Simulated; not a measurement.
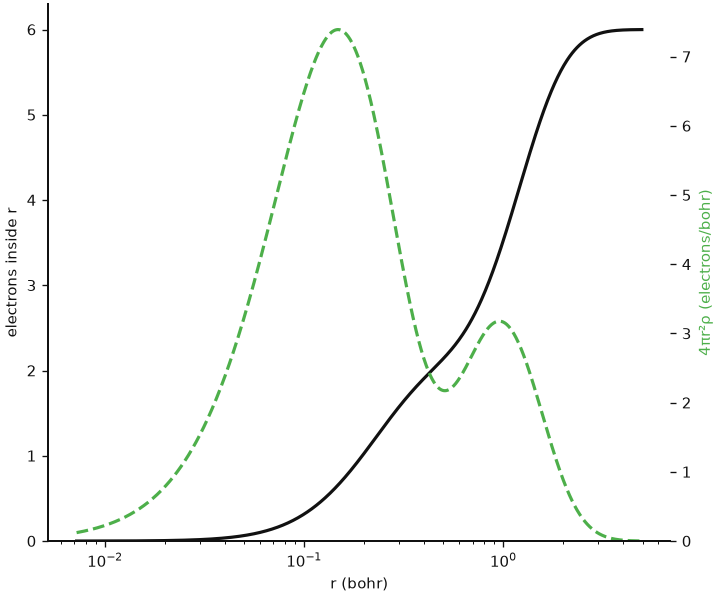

The N⁺ ion; electrons: [He] 2s2 2p2 (high spin). All numbers are computed, not measured: non-relativistic Kohn-Sham, Wu-Cohen GGA, spin-polarised, spherical densities, point nucleus (the in-house radial solver).

The plot shows the number of electrons inside radius r (solid) and the radial density 4πr²ρ (dashed).

> What does the plot show?

The count levels off at 6 electrons. Half of them lie within 0.832 bohr, 90 % within 1.84 bohr and 99 % within 2.92 bohr. The radial density has a minimum at 0.507 bohr, where the count stands at 2.2; this parts the shells that the density resolves.

Run time: the run behind this needed 0.1 s (wall time) on one thread (processor not recorded).
